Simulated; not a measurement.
# Geometry relaxation of Ti20HO20 (part 1 of 4)

System: Ti20HO20 (defect cell, 41 atoms in the cell).
Method: DFT PBE, scalar-relativistic, plane waves, PAW, spin-polarised.

The structure derives from an entry of the Crystallography Open Database. Figures and captions count atoms from 1; the log counts them from 0 in places.

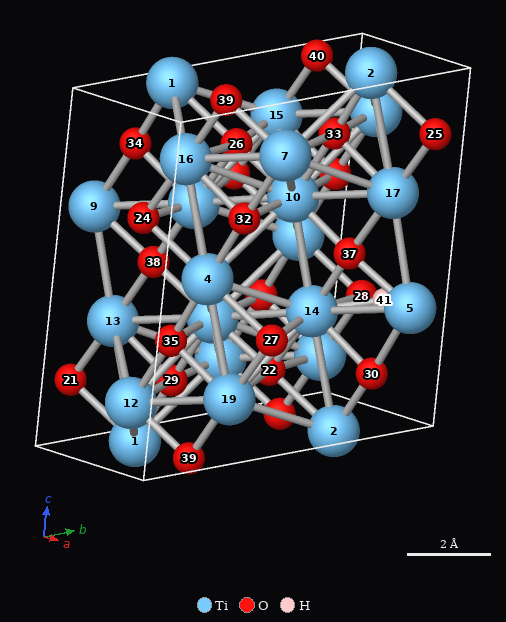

The starting structure (ball-and-stick view of the cell of the calculation, seen slightly off an axis; atoms are numbered from 1 in the order of the input). An atom can appear more than once, as a periodic image.

The input
```yaml
crystal:
  lattice:
    - [-1.763556, 4.142, 5.58309]
    - [-1.763556, -4.142, 5.58309]
    - [7.576444, 0.0, 5.58309]
  atoms:
    - { symbol: Ti, position: [0.25, 0.25, 0.0] }
    - { symbol: Ti, position: [0.75, 0.75, 0.0] }
    - { symbol: Ti, position: [0.25, 0.75, 0.5] }
    - { symbol: Ti, position: [0.75, 0.25, 0.5] }
    - { symbol: Ti, position: [0.917989117, 0.908063116, 0.3355071854], spin: 0.5 }
    - { symbol: Ti, position: [0.414, 0.414, 0.336] }
    - { symbol: Ti, position: [0.914, 0.414, 0.836] }
    - { symbol: Ti, position: [0.414, 0.914, 0.836] }
    - { symbol: Ti, position: [0.086, 0.086, 0.664] }
    - { symbol: Ti, position: [0.586, 0.586, 0.664] }
    - { symbol: Ti, position: [0.086, 0.586, 0.164] }
    - { symbol: Ti, position: [0.5783221106, 0.092995462, 0.1620014425], spin: 0.5 }
    - { symbol: Ti, position: [0.1633, 0.1633, 0.34] }
    - { symbol: Ti, position: [0.6658745809, 0.662470805, 0.3399264241], spin: 0.5 }
    - { symbol: Ti, position: [0.1633, 0.6633, 0.84] }
    - { symbol: Ti, position: [0.6633, 0.1633, 0.84] }
    - { symbol: Ti, position: [0.8367, 0.8367, 0.66] }
    - { symbol: Ti, position: [0.3367, 0.3367, 0.66] }
    - { symbol: Ti, position: [0.8367, 0.3367, 0.16] }
    - { symbol: Ti, position: [0.3367, 0.8367, 0.16] }
    - { symbol: O, position: [0.0715, 0.0715, 0.181] }
    - { symbol: O, position: [0.5715, 0.5715, 0.181] }
    - { symbol: O, position: [0.0715, 0.5715, 0.681] }
    - { symbol: O, position: [0.5715, 0.0715, 0.681] }
    - { symbol: O, position: [0.9285, 0.9285, 0.819] }
    - { symbol: O, position: [0.4285, 0.4285, 0.819] }
    - { symbol: O, position: [0.9285, 0.4285, 0.319] }
    - { symbol: O, position: [0.4313909768, 0.9244792259, 0.320202351], spin: 0.5 }
    - { symbol: O, position: [0.327, 0.327, 0.165] }
    - { symbol: O, position: [0.8328229518, 0.8302064612, 0.156208868], spin: 0.5 }
    - { symbol: O, position: [0.327, 0.827, 0.665] }
    - { symbol: O, position: [0.827, 0.327, 0.665] }
    - { symbol: O, position: [0.673, 0.673, 0.835] }
    - { symbol: O, position: [0.173, 0.173, 0.835] }
    - { symbol: O, position: [0.67230915, 0.1742460399, 0.3320618521], spin: 0.5 }
    - { symbol: O, position: [0.173, 0.673, 0.335] }
    - { symbol: O, position: [0.7520992673, 0.7396274988, 0.4973835916], spin: 0.5 }
    - { symbol: O, position: [0.25, 0.25, 0.5] }
    - { symbol: O, position: [0.75, 0.25, 0.0] }
    - { symbol: O, position: [0.25, 0.75, 0.0] }
    - { symbol: H, position: [0.6616795381, 0.915307711, 0.3315245332], spin: 0.5 }
magnetization:
  spin_polarized: true
basis:
  ecutwfc: 420
  fft_grid_basis: typed
kpoints:
  mp_grid: { grid: [2, 2, 2] }
hamiltonian:
  xc: pbe
  pseudopotentials: { kind: paw }
scf:
  occupations: { method: gaussian, width: 0.05 }
output:
  forces: true
  stress: false
  eigenvalues: false
  bader: false
  write_density: false
  volumetric_format: npy
  populations: true
relax:
  adjacent_minimum: "off"
  max_steps: 30
  f_tol: 0.05
```

Run on 4 threads of Arm Neoverse N1, 98 GiB of memory available, shared host.

Run as:
```bash
dft run input.yaml --threads 4 --pin off --max-ram 10240MiB --backend cpu --events-out ev --progress --plain --runs-dir out
```

What the program printed
```
settings of this run that can trade accuracy for cost: output.eigenvalues: false. Do not mix this run's numbers with those of runs without the same settings; the input reference describes each key
Engine: dft, aarch64-unknown-linux-gnu
Pseudopotentials: kind: paw
Pseudopotential: Ti, paw, valence charge 12, recommended cutoff 420 eV (normal), Ti.paw
Pseudopotential: O, paw, valence charge 6, recommended cutoff 420 eV (normal), O.paw
Pseudopotential: H, paw, valence charge 1, recommended cutoff 420 eV (normal), H.paw
Functional definition: PBE
  parameter kappa = 0.804
  parameter beta = 0.06672455060314922
  exchange = pbe_x(kappa = kappa, mu = beta*pi^2/3)
  correlation = pbe_c(beta = beta)
Crystal: 41 atoms, lattice volume = 431.978 Å³
Basis set: ecut = 420 eV, 8403 PW (Γ), exchange–correlation on 96×96×128 points (8 copies of the dense FFT grid, shifted against one another)
Bands: 224, of which v1, the nominal top of the filled ones, is band 181 counted from 1 (180 counted from 0)
Symmetry: 1 space group operations
Space group: P1 (ITA 1), of the structure as read, at distance tolerance 7.6e-5 Å
Magnetic group: BNS 1.1 (UNI 1), of the structure as read, at distance tolerance 7.6e-5 Å
k-points: 8
Non-local potential: Ti, projectors of the file, l = 0: 3, l = 1: 2, l = 2: 3, l = 3: 1
Non-local potential: O, projectors of the file, l = 0: 2, l = 1: 2, l = 2: 1
Non-local potential: H, projectors of the file, l = 0: 2, l = 1: 1
PAW form: soft (Blöchl's): semilocal exchange-correlation on the pseudo side does not see the compensation charge
PAW one-centre angular grid: Ti, 590 points (default); XC on 64 Gauss nodes
PAW one-centre angular grid: O, 110 points (default); XC on 64 Gauss nodes
PAW one-centre angular grid: H, 110 points (default); XC on 64 Gauss nodes
Initial density: superposition of atomic densities (chi_scale 0.1, normalization cell, long waves kept (reshape's long-wave potential 0.20 eV rms))
Starting moments: Σ|m| = 4 μB on 8 of 41 sites
Initial wavefunctions: pseudopotential atomic-orbital guess
Functional: x = pbe(κ = 0.804, μ = 0.2195149727645171), c = pbe(β = 0.06672455060314922)
SCF iter   1: F=—  HF=-61429.097505 eV  |F-HF|=—  |Δ(HF+E_count)|=         —  Δρ=8.28e-2 (↑8.28e-2 ↓7.53e-2)  dr2=2.17e2  dr2_m=7.45e-1  M=1.052 μB ∫|m|=1.456 μB  β_m=0.30  ethr=3.10e-3  ⟨swp⟩=6.1  Hψ=14032  notcnv=0  defer=12
Mixer restart at iter 1: flushing history
preconditioner: auto → Kerker (q_TF=auto, 2.648 Å⁻¹)  [metal: Δε(μ)=0.006 eV  Ē_g=8.333 eV  σ=0.050 eV  W_gap=0.07  n_scr=138 (ndim 8)  ℏωp=25.3 eV  f_vac=0.000  D(μ)=22.69/eV (n_scr^D=218)]
spin=Collinear: Kerker preconditioning applied to the charge; magnetization (m = ρ↑ − ρ↓) channel mixes plain (no charge-response kernel on spin).
SCF iter   2: F=—  HF=-61407.803091 eV  |F-HF|=—  |Δ(HF+E_count)|=    2.13e1  Δρ=3.57e-2 (↑3.57e-2 ↓3.14e-2)  dr2=4.09e1  dr2_m=4.27e-1  M=0.970 μB ∫|m|=1.284 μB  β_m=0.31  ethr=3.10e-3  ⟨swp⟩=3.2  Hψ=7070  notcnv=0  defer=524
SCF iter   3: F=—  HF=-61404.979261 eV  |F-HF|=—  |Δ(HF+E_count)|=    2.82e0  Δρ=2.09e-2 (↑2.07e-2 ↓2.09e-2)  dr2=2.34e1  dr2_m=2.50e-1  M=0.691 μB ∫|m|=1.117 μB  β_m=0.43  ethr=3.10e-3  ⟨swp⟩=2.3  Hψ=4654  notcnv=0  defer=540
SCF iter   4: F=—  HF=-61405.573222 eV  |F-HF|=—  |Δ(HF+E_count)|=   5.94e-1  Δρ=1.47e-2 (↑1.23e-2 ↓1.47e-2)  dr2=1.02e1  dr2_m=6.08e-2  M=0.648 μB ∫|m|=0.869 μB  β_m=0.52  ethr=3.10e-3  ⟨swp⟩=2.0  Hψ=4070  notcnv=0  defer=540
SCF iter   5: F=—  HF=-61405.060690 eV  |F-HF|=—  |Δ(HF+E_count)|=   5.13e-1  Δρ=1.03e-2 (↑1.02e-2 ↓1.03e-2)  dr2=3.94e0  dr2_m=3.25e-3  M=0.376 μB ∫|m|=0.547 μB  β_m=0.50  ethr=2.83e-3  ⟨swp⟩=2.2  Hψ=5382  notcnv=0  defer=552
SCF iter   6: F=—  HF=-61404.375467 eV  |F-HF|=—  |Δ(HF+E_count)|=   6.85e-1  Δρ=6.71e-3 (↑6.71e-3 ↓6.53e-3)  dr2=1.69e0  dr2_m=2.84e-3  M=0.312 μB ∫|m|=0.445 μB  β_m=0.52  ethr=1.09e-3  ⟨swp⟩=2.2  Hψ=4109  notcnv=0  defer=552
SCF iter   7: F=—  HF=-61404.390634 eV  |F-HF|=—  |Δ(HF+E_count)|=         —  Δρ=3.57e-3 (↑3.57e-3 ↓3.28e-3)  dr2=4.60e-1  dr2_m=2.41e-3  M=0.215 μB ∫|m|=0.317 μB  β_m=0.52  ethr=4.69e-4  ⟨swp⟩=3.1  Hψ=4316  notcnv=0  defer=530
Mixer restart at iter 7: flushing history
SCF iter   8: F=—  HF=-61404.477657 eV  |F-HF|=—  |Δ(HF+E_count)|=   8.70e-2  Δρ=2.88e-3 (↑2.88e-3 ↓2.72e-3)  dr2=3.09e-1  dr2_m=1.08e-3  M=0.202 μB ∫|m|=0.272 μB  β_m=0.61  ethr=1.27e-4  ⟨swp⟩=2.0  Hψ=4676  notcnv=0  defer=530
SCF iter   9: F=—  HF=-61404.508884 eV  |F-HF|=—  |Δ(HF+E_count)|=   3.12e-2  Δρ=2.84e-3 (↑2.84e-3 ↓2.82e-3)  dr2=3.54e-1  dr2_m=5.74e-4  M=0.163 μB ∫|m|=0.223 μB  β_m=0.57  ethr=8.56e-5  ⟨swp⟩=2.0  Hψ=4293  notcnv=0  defer=530
SCF iter  10: F=—  HF=-61404.505669 eV  |F-HF|=—  |Δ(HF+E_count)|=   3.22e-3  Δρ=1.47e-3 (↑1.47e-3 ↓1.44e-3)  dr2=9.19e-2  dr2_m=1.14e-4  M=0.134 μB ∫|m|=0.163 μB  β_m=0.55  ethr=8.56e-5  ⟨swp⟩=2.0  Hψ=4034  notcnv=0  defer=530
SCF iter  11: F=—  HF=-61404.497771 eV  |F-HF|=—  |Δ(HF+E_count)|=   7.90e-3  Δρ=9.66e-4 (↑9.34e-4 ↓9.66e-4)  dr2=2.94e-2  dr2_m=6.38e-5  M=0.100 μB ∫|m|=0.118 μB  β_m=0.58  ethr=2.55e-5  ⟨swp⟩=2.0  Hψ=4742  notcnv=0  defer=530
SCF iter  12: F=—  HF=-61404.504190 eV  |F-HF|=—  |Δ(HF+E_count)|=   6.42e-3  Δρ=6.21e-4 (↑6.21e-4 ↓6.01e-4)  dr2=1.17e-2  dr2_m=3.34e-5  M=0.084 μB ∫|m|=0.099 μB  β_m=0.59  ethr=8.14e-6  ⟨swp⟩=2.0  Hψ=4914  notcnv=0  defer=528
SCF iter  13: F=—  HF=-61404.506573 eV  |F-HF|=—  |Δ(HF+E_count)|=   2.38e-3  Δρ=3.26e-4 (↑3.26e-4 ↓3.23e-4)  dr2=4.33e-3  dr2_m=1.58e-5  M=0.072 μB ∫|m|=0.084 μB  β_m=0.63  ethr=3.23e-6  ⟨swp⟩=2.1  Hψ=4674  notcnv=0  defer=528
SCF iter  14: F=—  HF=-61404.506790 eV  |F-HF|=—  |Δ(HF+E_count)|=   2.17e-4  Δρ=2.93e-4 (↑2.84e-4 ↓2.93e-4)  dr2=2.45e-3  dr2_m=1.14e-5  M=0.063 μB ∫|m|=0.073 μB  β_m=0.54  ethr=1.20e-6  ⟨swp⟩=2.0  Hψ=4535  notcnv=0  defer=528
SCF iter  15: F=—  HF=-61404.506803 eV  |F-HF|=—  |Δ(HF+E_count)|=   1.31e-5  Δρ=1.23e-4 (↑1.07e-4 ↓1.23e-4)  dr2=3.00e-4  dr2_m=8.47e-6  M=0.057 μB ∫|m|=0.066 μB  β_m=0.67  ethr=6.79e-7  ⟨swp⟩=2.0  Hψ=3900  notcnv=0  defer=528
SCF iter  16: F=—  HF=-61404.506889 eV  |F-HF|=—  |Δ(HF+E_count)|=   8.60e-5  Δρ=1.02e-4 (↑1.02e-4 ↓9.04e-5)  dr2=2.90e-4  dr2_m=5.36e-6  M=0.050 μB ∫|m|=0.057 μB  β_m=0.56  ethr=8.31e-8  ⟨swp⟩=2.0  Hψ=5150  notcnv=0  defer=528
SCF iter  17: F=—  HF=-61404.506884 eV  |F-HF|=—  |Δ(HF+E_count)|=   5.29e-6  Δρ=4.20e-5 (↑3.69e-5 ↓4.20e-5)  dr2=2.04e-5  dr2_m=4.23e-6  M=0.046 μB ∫|m|=0.053 μB  β_m=0.78  ethr=8.03e-8  ⟨swp⟩=2.0  Hψ=3904  notcnv=0  defer=528
SCF iter  18: F=—  HF=-61404.506893 eV  |F-HF|=—  |Δ(HF+E_count)|=   9.19e-6  Δρ=4.89e-5 (↑4.89e-5 ↓4.06e-5)  dr2=4.57e-5  dr2_m=2.89e-6  M=0.040 μB ∫|m|=0.046 μB  β_m=0.78  ethr=5.66e-9  ⟨swp⟩=2.0  Hψ=4823  notcnv=0  defer=528
SCF iter  19: F=—  HF=-61404.506896 eV  |F-HF|=—  |Δ(HF+E_count)|=   3.67e-6  Δρ=3.66e-5 (↑3.66e-5 ↓2.80e-5)  dr2=2.18e-5  dr2_m=1.87e-6  M=0.033 μB ∫|m|=0.037 μB  β_m=0.76  ethr=5.66e-9  ⟨swp⟩=2.0  Hψ=4816  notcnv=0  defer=528
SCF iter  20: F=—  HF=-61404.506900 eV  |F-HF|=—  |Δ(HF+E_count)|=   3.66e-6  Δρ=3.75e-5 (↑3.13e-5 ↓3.75e-5)  dr2=3.14e-5  dr2_m=1.12e-6  M=0.026 μB ∫|m|=0.030 μB  β_m=0.64  ethr=5.66e-9  ⟨swp⟩=1.8  Hψ=8420  notcnv=0
SCF iter  21: F=—  HF=-61404.506900 eV  |F-HF|=—  |Δ(HF+E_count)|=   9.22e-8  Δρ=2.51e-5 (↑2.21e-5 ↓2.51e-5)  dr2=1.16e-5  dr2_m=7.35e-7  M=0.021 μB ∫|m|=0.024 μB  β_m=0.59  ethr=5.66e-9  ⟨swp⟩=3.0  Hψ=7409  notcnv=0
SCF iter  22: F=—  HF=-61404.506901 eV  |F-HF|=—  |Δ(HF+E_count)|=   1.11e-6  Δρ=2.40e-5 (↑2.40e-5 ↓1.71e-5)  dr2=1.19e-5  dr2_m=4.57e-7  M=0.017 μB ∫|m|=0.019 μB  β_m=0.56  ethr=3.23e-9  ⟨swp⟩=2.1  Hψ=6533  notcnv=0
SCF iter  23: F=—  HF=-61404.506902 eV  |F-HF|=—  |Δ(HF+E_count)|=   4.41e-7  Δρ=1.22e-5 (↑1.22e-5 ↓1.11e-5)  dr2=2.41e-6  dr2_m=2.28e-7  M=0.012 μB ∫|m|=0.013 μB  β_m=0.63  ethr=3.23e-9  ⟨swp⟩=2.0  Hψ=6534  notcnv=0
SCF iter  24: F=-61404.506901 eV  HF=-61404.506902 eV  |F-HF|=1.27e-6  |Δ(HF+E_count)|=   5.51e-7  Δρ=9.09e-6 (↑9.09e-6 ↓9.00e-6)  dr2=1.83e-6  dr2_m=1.27e-7  M=0.009 μB ∫|m|=0.010 μB  ethr=6.67e-10  ⟨swp⟩=2.0  Hψ=6422  notcnv=0
WARN: the starting moments were not kept: the SCF closed with an absolute magnetisation of 1.0e-2 μB, where they sum to 4 μB in size (8 sites). That is at most 0.1 of that sum. Measured as dr2_m measures the in/out step, that magnetisation stands 4.6e-6 eV from none, at or under the dr2_threshold of 6.3e-5 eV: it is no larger than a step whose dr2_m would equal this threshold. The system may hold no moment; this SCF shows only that its start led to no more than that. To try another start: raise the starting moments (crystal.atoms[].spin, magnetization.per_species, magnetization.initial_magnetization, or on a non-collinear deck that types none of these the spinor_matrix: blocks that start its atoms; where the total moment is fixed, keep their sum and leave initial_magnetization as it is; typed ones take the place of any that the run laid by itself, positive ones on a crystal's lanthanoids without a Hubbard term where scf.initial_density.shell_occupations: [] is typed) or, if the notice of its spin-set hold's release reads "site moments contracting" or "site moments show no strong build", lengthen the hold (scf.mixing.spin_hold: { on: { confirm: 4 } }). Each may lead to a state that holds a moment. A second SCF, from the converged charge density, with the starting moments and any scf.initial_density.shell_occupations laid on it anew, would have followed, and was not run: the deck does not ask for one (magnetization.retry_lost_moments is false, the default). To let it run, set magnetization.retry_lost_moments: true and run the deck again, where that key's refused combinations let it; where memory then withholds it, that run's warning says so.
SCF 1 converged in 24 iterations: F = -61404.506901 eV  dr2 = 1.83e-6
  greatest PAW one-centre occupation: 0.999 electrons in one spin orbital (limit 2), on the Ti atom at site 9 (counted from 0), in its partial waves of l = 0
relax step   1: F+E_penalty+E_count = -61404.50690086 eV  Δ(F+E_penalty+E_count) = +0.000e0 eV  max|allowed force component| = 2.403e0 eV/Å  Δτ_max = 0.0000 Å  (24 SCF iters, dr2 threshold 6.25e-5 eV, accepted)
Initial density: handed on by an earlier stage of this run
Starting moments: Σ|m| = 4 μB on 8 of 41 sites; this step starts from the density that it was given
Initial wavefunctions: those handed on with the density
iter 1 solved again at ethr=5.22e-4 eV; its pass at ethr=3.10e-3 eV (dr2=1.88e0 eV) is discarded
```

Timing: the run behind this (41 atoms in its input) took 12 min (wall time) on 4 threads of Arm Neoverse N1. The machine was shared with other jobs. The program was a development build.
